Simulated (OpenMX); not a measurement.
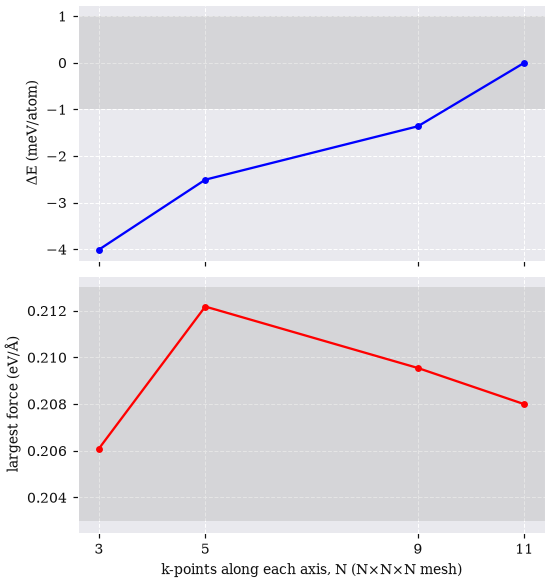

Scan of the k-point mesh.
- system: TiAl (Cm, 2 atoms in the cell)
- method: OpenMX, Kohn-Sham DFT of a periodic cell, PBE, OpenMX 2013 PBE set; Fermi–Dirac smearing of 0.05 eV
ΔE is the free energy less its value at the densest setting, 11×11×11.
Dashed lines or grey bands mark the tolerance: 1 meV/atom and 0.005 eV/Å.
The atoms sit off their equilibrium sites.

From which setting is the free energy converged to 1 meV/atom?

Answer. The free energy at the last setting but one, 9×9×9, is still more than 1 meV/atom from the densest setting's value, so the scan doesn't show it converged. It is off by −4 meV/atom at 3×3×3, −2.5 meV/atom at 5×5×5 and −1.4 meV/atom at 9×9×9. The system is metallic at this level, and the Fermi surface makes the k-point sum converge slowly and unevenly.

And the largest force, to 0.005 eV/Å?

Answer. The largest force is within 0.005 eV/Å of the densest setting's value at every setting shown, 3×3×3 included. The largest deviation is 0.004 eV/Å.

Run times: 4 timed runs behind this (PBE single point; inputs of 2 atoms) needed 62 to 90 s of wall time each, on one thread of Arm Neoverse V2. Launch command: `openmx TiAl.dat -nt 1 > TiAl.std`. The hosts were shared with other jobs.
